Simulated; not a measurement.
# Single-point calculation of MgO

The run: single-point calculation of MgO (Cm, 8 atoms in the cell). Method and program: DFT PBE, scalar-relativistic, plane waves, PAW, PAW set soft_1, no spin polarisation.

The structure derives from a Materials Project entry. Figures and captions count atoms from 1; the log counts them from 0 in places.

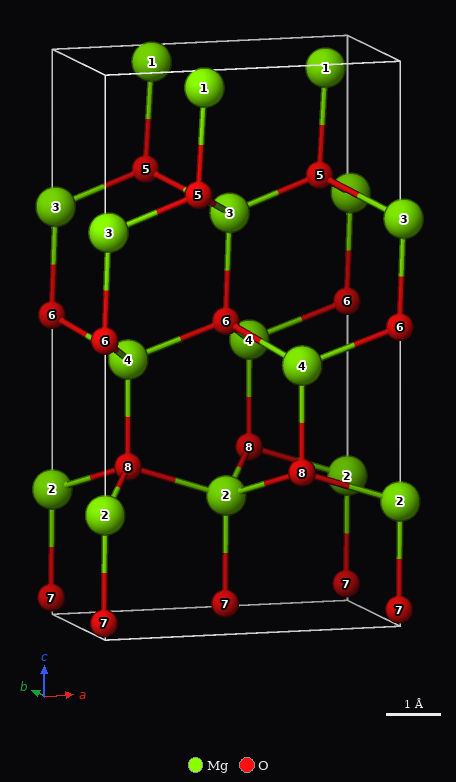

The structure (ball-and-stick view of the cell 2 times as large as that of the calculation, set on its symmetry axes, seen slightly off an axis; atoms are numbered from 1 in the order of the input). Near neighbours in the crystal (not all of them lie inside the picture): Mg has 4 O at 1.89 to 2.13 Å; O has 4 Mg at 1.89 to 2.13 Å.

## Input
```yaml
crystal:
  lattice:
    - [3.3625395019, 0.0, 0.0]
    - [-1.681269751, 2.9120446299, 0.0]
    - [0.0, 0.0, 10.7767441527]
  atoms:
    - { symbol: Mg, position: [0.3363315025, 0.672663005, 0.9694906392] }
    - { symbol: Mg, position: [-6.70576e-05, -0.0001341152, 0.2208211786] }
    - { symbol: Mg, position: [0.0112845693, 0.0225691387, 0.7208211786] }
    - { symbol: Mg, position: [0.6674676873, 0.3349353746, 0.4694906392] }
    - { symbol: O, position: [0.3159100083, 0.6318200167, 0.7800420079] }
    - { symbol: O, position: [-0.0017643326, -0.0035286652, 0.5296443544] }
    - { symbol: O, position: [-0.003935667, -0.0078713339, 0.0296443544] }
    - { symbol: O, position: [0.6669772573, 0.3339545145, 0.2800420079] }
basis:
  ecutwfc: 520.0
kpoints:
  mp_grid: { grid: [9, 9, 2] }
hamiltonian:
  xc: pbe
  pseudopotentials: { kind: paw, paw: { folder: soft_1 } }
scf:
  occupations: { method: gaussian, width: 0.05 }
output:
  forces: true
  stress: true
  eigenvalues: true
  write_density: true
  write_potential: true
  elf: true
  volumetric_format: npy
```

Run on 2 threads of Arm Neoverse N1, 98 GiB of memory available, shared host.

Command:
```bash
dft run input.yaml --threads 2 --pin off --max-ram 4096MiB --backend cpu --events-out ev --progress --plain --runs-dir out
```

## Output
```
Engine: dft, aarch64-unknown-linux-gnu
Pseudopotentials: kind: paw
Pseudopotential: Mg, paw, valence charge 10, recommended cutoff 420 eV (normal), [file]
Pseudopotential: O, paw, valence charge 6, recommended cutoff 420 eV (normal), [file]
Functional definition: PBE
  parameter kappa = 0.804
  parameter beta = 0.06672455060314922
  exchange = pbe_x(kappa = kappa, mu = beta*pi^2/3)
  correlation = pbe_c(beta = beta)
Crystal: 8 atoms, lattice volume = 105.524 Å³
Basis set: ecut = 520 eV, 2825 PW (Γ), exchange–correlation on 54×54×162 points (8 copies of the dense FFT grid, shifted against one another)
Bands: 40, of which v1, the nominal top of the filled ones, is band 32 counted from 1 (31 counted from 0)
Symmetry: 2 space group operations
Space group: Cm (ITA 8), of the structure as read, at distance tolerance 4.7e-5 Å
k-points: 50 of 162 (time reversal used)
Non-local potential: Mg, projectors of the file, l = 0: 3, l = 1: 2, l = 2: 1
Non-local potential: O, projectors of the file, l = 0: 2, l = 1: 2, l = 2: 1
PAW form: soft (Blöchl's): semilocal exchange-correlation on the pseudo side does not see the compensation charge
PAW one-centre angular grid: Mg, 110 points (default); XC on 64 Gauss nodes
PAW one-centre angular grid: O, 110 points (default); XC on 64 Gauss nodes
Initial density: superposition of atomic densities (chi_scale 0.1, normalization cell, long waves kept (reshape's long-wave potential 0.00 eV rms))
Initial wavefunctions: pseudopotential atomic-orbital guess
Functional: x = pbe(κ = 0.804, μ = 0.2195149727645171), c = pbe(β = 0.06672455060314922)
SCF iter   1: F=—  HF=-9976.091498 eV  |F-HF|=—  |Δ(HF+E_count)|=         —  Δρ=6.57e-2  dr2=3.57e0  ethr=3.10e-3  ⟨swp⟩=6.3  Hψ=8948  notcnv=0  defer=1
preconditioner: auto → Resta (q_TF=auto, 2.510 Å⁻¹)  ε∞=3.3  [insulator: Δε(μ)=3.093 eV  Ē_g=13.487 eV  σ=0.050 eV  W_gap=1.00  n_scr=38 (ndim 8)  ℏωp=20.4 eV  f_vac=0.000  D(μ)=0.00/eV (n_scr^D=0)  ε∞_Penn≈3.3]
SCF iter   2: F=—  HF=-9975.589112 eV  |F-HF|=—  |Δ(HF+E_count)|=   5.02e-1  Δρ=3.43e-2  dr2=1.22e0  ethr=3.10e-3  ⟨swp⟩=2.0  Hψ=4008  notcnv=0  defer=185
SCF iter   3: F=—  HF=-9975.559724 eV  |F-HF|=—  |Δ(HF+E_count)|=   2.94e-2  Δρ=5.95e-3  dr2=5.11e-2  ethr=1.91e-3  ⟨swp⟩=3.0  Hψ=3430  notcnv=0  defer=185
SCF iter   4: F=—  HF=-9975.573690 eV  |F-HF|=—  |Δ(HF+E_count)|=   1.40e-2  Δρ=1.50e-3  dr2=2.08e-3  ethr=7.98e-5  ⟨swp⟩=2.0  Hψ=2630  notcnv=0  defer=185
SCF iter   5: F=—  HF=-9975.577074 eV  |F-HF|=—  |Δ(HF+E_count)|=   3.38e-3  Δρ=3.45e-4  dr2=8.97e-5  ethr=3.25e-6  ⟨swp⟩=2.0  Hψ=2830  notcnv=0  defer=185
SCF iter   6: F=—  HF=-9975.577128 eV  |F-HF|=—  |Δ(HF+E_count)|=   5.35e-5  Δρ=8.50e-5  dr2=5.18e-6  ethr=1.40e-7  ⟨swp⟩=2.0  Hψ=2786  notcnv=0  defer=185
SCF iter   7: F=—  HF=-9975.577143 eV  |F-HF|=—  |Δ(HF+E_count)|=   1.50e-5  Δρ=1.49e-5  dr2=2.53e-7  ethr=8.09e-9  ⟨swp⟩=2.0  Hψ=2605  notcnv=0  defer=185
SCF iter   8: F=-9975.577143 eV  HF=-9975.577143 eV  |F-HF|=2.62e-9  |Δ(HF+E_count)|=   4.57e-7  Δρ=5.50e-6  dr2=2.54e-8  ethr=1.56e-10  ⟨swp⟩=14.5  Hψ=14774  notcnv=0
SCF 1 converged in 8 iterations: F = -9975.577143 eV  dr2 = 2.54e-8
  greatest PAW one-centre occupation: 1.000 electrons in one spin orbital (limit 2), on the Mg atom at site 2 (counted from 0), in its partial waves of l = 0
SCF converged after 8 iterations
Free energy (F): -9975.577143 eV
Harris-Foulkes:  -9975.577143 eV  (|F-HF|=2.62e-9)
Internal energy: -9975.577143 eV  (E = F + TS)
E sigma→0 (E₀):  -9975.577143 eV
Fermi energy:    5.345492 eV
--- Per-component energies (eV) ---
  E_band       = -1413.431221
  E_kinetic    = 957.997482
  E_local      = -8074.655001  (includes V_loc(G=0)·N_el)
  E_nonlocal   = 988.121769
  E_hartree    = 2783.422026
  E_xc         = -396.491498
  E_vxc        = -507.312360  (∫ρ·V_xc dr)
  E_paw        = -1853.411324  (= ΣΔE_a)
  E_vpaw       = -344.430311  (= ΣTr[D̂ρ^β])
  E_aug_tail   = 0.000762  (compensation charges beyond the density's cutoff)
  E_ewald      = -4380.561360
  E_smearing   = -0.000000  (= −TS)
  E_closure    = 0.000000  (closes the sum)
  Σ components = -9975.577143   (vs F -9975.577143, Δ=0.00e0)
--- Forces (eV/Å), atoms counted from 1 ---
  atom   1  Mg     0.00000000    -0.28943761    -0.05305169
  atom   2  Mg    -0.00000000     0.00047729    -0.00843305
  atom   3  Mg     0.00000000    -1.47599727    -0.24247743
  atom   4  Mg     0.00000000    -0.07561232    -0.02845737
  atom   5  O     -0.00000000     1.51009630     0.27483641
  atom   6  O     -0.00000000     0.12620779     0.01103870
  atom   7  O     -0.00000000     0.22408010     0.01671839
  atom   8  O      0.00000000    -0.01984842     0.02990694
  max |Σ_I F_I| component: 8.09e-5 eV/Å
--- Stress (GPa, compression-positive) ---
       -7.996832      -0.000000      -0.000000
       -0.000000      -5.377354       1.149767
       -0.000000       1.149767      -6.903369
  P = ⅓ Tr σ = -6.7592 GPa (-67.592 kbar)
--- Band table (eV; the first three rows and the last of 50) ---
  k-point 0: bands = ["-68.2788", "-68.2730", "-68.2712", "-68.2524", "-35.0530", "-35.0417", "-35.0345", "-35.0283", "-35.0277", "-35.0253", "-35.0243", "-35.0216", "-35.0176", "-35.0147", "-35.0140", "-34.9791", "-11.8886", "-11.6179", "-11.6047", "-11.3165", "0.9975", "2.0444", "2.0944", "3.4227", "3.5067", "3.5417", "3.5839", "3.6164", "3.6455", "3.7008", "3.7475", "3.8171", "6.8739", "9.1110", "9.2278", "11.7630", "12.9165", "15.8523", "16.2283", "17.5451"]
  k-point 1: bands = ["-68.2788", "-68.2730", "-68.2712", "-68.2524", "-35.0519", "-35.0442", "-35.0331", "-35.0283", "-35.0276", "-35.0253", "-35.0237", "-35.0216", "-35.0176", "-35.0147", "-35.0145", "-34.9791", "-11.8111", "-11.8070", "-11.4064", "-11.4032", "1.2811", "1.2840", "3.1223", "3.1395", "3.4391", "3.5158", "3.5200", "3.5614", "3.6510", "3.6651", "3.6954", "3.7413", "7.6737", "7.6863", "10.6821", "10.6948", "14.1008", "14.1214", "17.7690", "17.8033"]
  k-point 2: bands = ["-68.2787", "-68.2729", "-68.2711", "-68.2522", "-35.0523", "-35.0423", "-35.0349", "-35.0295", "-35.0289", "-35.0258", "-35.0258", "-35.0221", "-35.0198", "-35.0152", "-35.0142", "-34.9812", "-11.8349", "-11.5781", "-11.5653", "-11.2937", "1.1150", "1.9959", "2.0570", "3.1736", "3.2463", "3.4165", "3.4314", "3.4781", "3.5437", "3.6063", "3.7383", "3.7808", "7.4435", "9.3751", "9.5103", "12.1037", "12.8083", "15.5029", "16.2389", "16.9947"]
  k-point 49: bands = ["-68.2778", "-68.2721", "-68.2703", "-68.2514", "-35.0494", "-35.0465", "-35.0418", "-35.0379", "-35.0375", "-35.0342", "-35.0308", "-35.0288", "-35.0269", "-35.0239", "-35.0149", "-34.9854", "-11.3993", "-11.3883", "-11.2077", "-11.2065", "1.5888", "1.6100", "1.7003", "1.7380", "2.6144", "2.6564", "2.8222", "2.9078", "3.0889", "3.0975", "3.5220", "3.5841", "10.6567", "10.6970", "11.3473", "11.3773", "13.8287", "13.8508", "14.7567", "14.8613"]
```

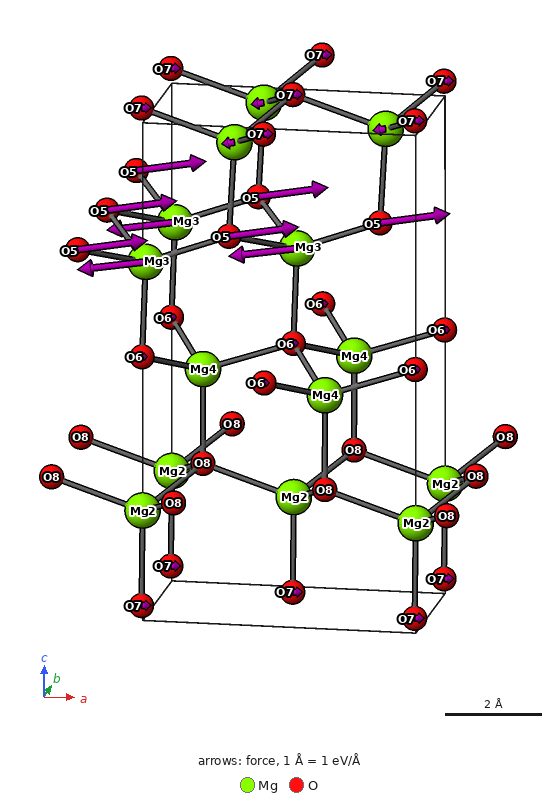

Forces on the atoms as pink arrows (ball-and-stick view of the cell 2 times as large as that of the calculation, set on its symmetry axes, seen slightly off an axis; bonded neighbours outside the cell are drawn too; atoms are numbered from 1 in the order of the input); the smallest are left out. The largest act on O5 (1.53 eV/Å); Mg3 (1.50 eV/Å). The geometry is not a stationary point of this energy.

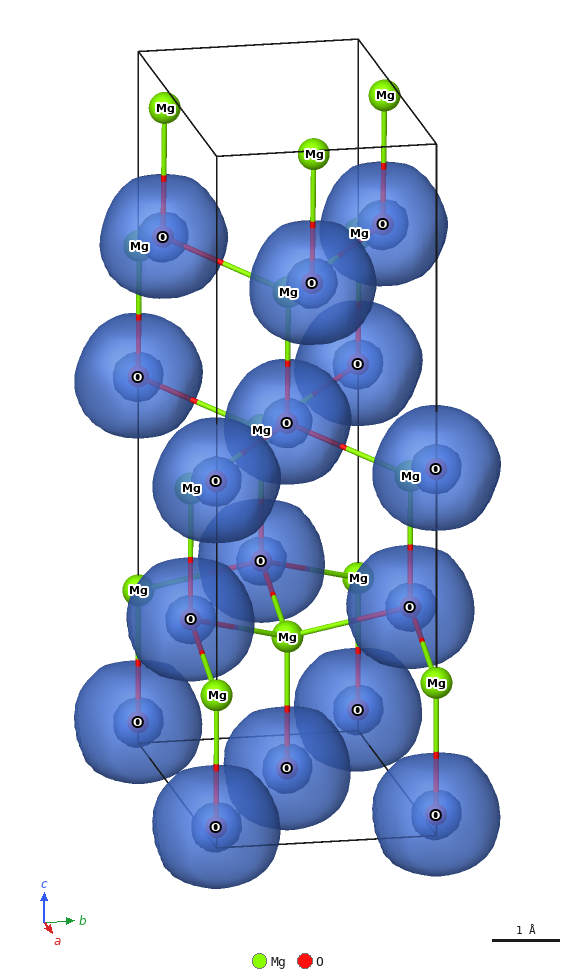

Isosurface of the electron localisation function at 0.7 (blue), seen slightly off an axis. Core shells and regions of very low density are left out. Sticks mark near contacts. The outline is the cell set on symmetry axes. Values along the shortest contacts: Mg–O (1.89 Å): the ELF is about 0.40 at the midpoint. Mg–O (2.03 Å): the ELF is about 0.40 at the midpoint. The fields are those of the smooth PAW valence density.

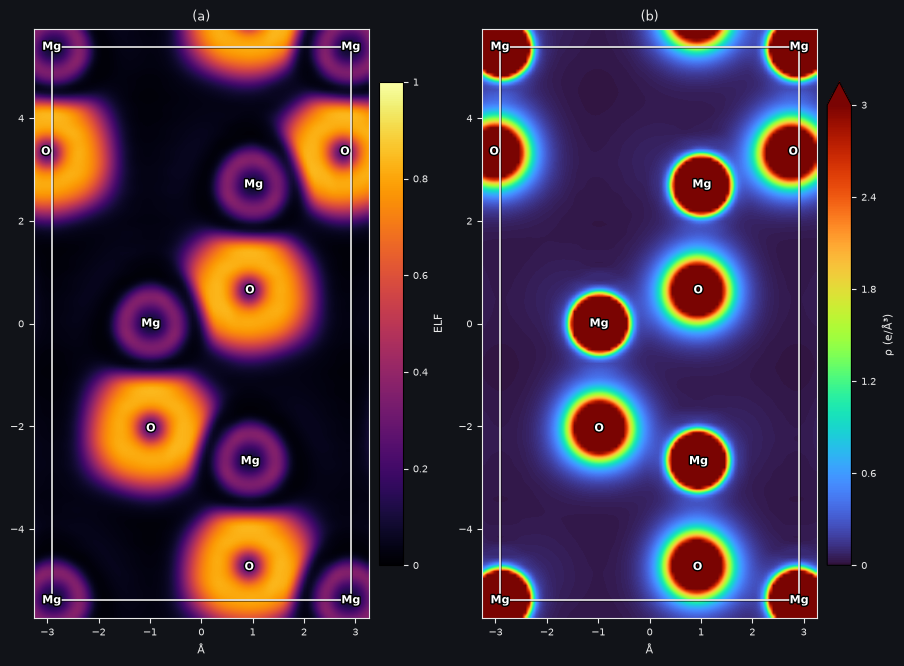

(a) electron localisation function; (b) valence electron density on the (010) plane of the conventional cell. Atoms in the plane: Mg and O. Mg–O (1.89 Å): ρ at the midpoint is about 0.55 e/Å³; the ELF is about 0.40 at the midpoint. Mg–O (2.05 Å): ρ at the midpoint is about 0.39 e/Å³; the ELF is about 0.40 at the midpoint. Mg–O (2.09 Å): ρ is about 0.36 e/Å³ halfway; the ELF is about 0.40 at the midpoint. Away from the nuclei the density in this plane falls to 0.02 e/Å³ at its lowest.

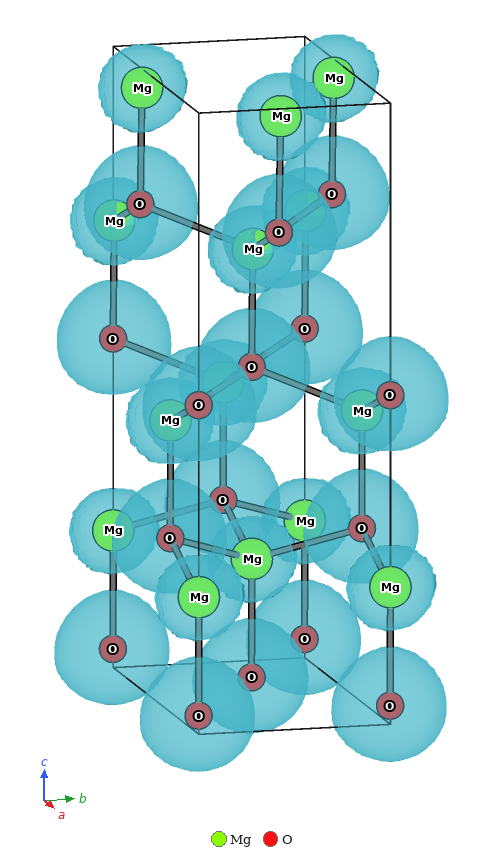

Isosurface of the valence pseudo-density at 0.4 e/Å³ (cyan), seen slightly off an axis. Sticks mark near contacts. The outline is the cell set on symmetry axes. At this value the density breaks into separate islands; it holds about 85 % of the electrons treated as valence (semicore included). It is pinched off along the Mg–O (2.03 Å), Mg–O (2.09 Å) and Mg–O (2.13 Å) contacts. On the grid the lowest density along these lines, outside the cores, is 0.46 e/Å³ (Mg–O, 1.89 Å), 0.34 e/Å³ (Mg–O, 2.03 Å), 0.3 e/Å³ (Mg–O, 2.09 Å) and 0.27 e/Å³ (Mg–O, 2.13 Å).

## Results in brief

| quantity | value |
| --- | --- |
| outcome | converged |
| space group (tolerance 0.01 Å) | Cm (8) |
| electrons treated | 64 |
| free energy | −9975.5771 eV |
| Fermi energy | 5.345 eV |
| gap on the k-point mesh | 3.06 eV |
| pressure | −6.76 GPa |
| largest force (length of the vector) | 1.535 eV/Å |
| wall time | 30 s (CPU time 58 s) |
| peak memory | 0.48 GiB |

## Notes

The cell is under a tension of 6.8 GPa at this level, so it is not at its equilibrium volume.
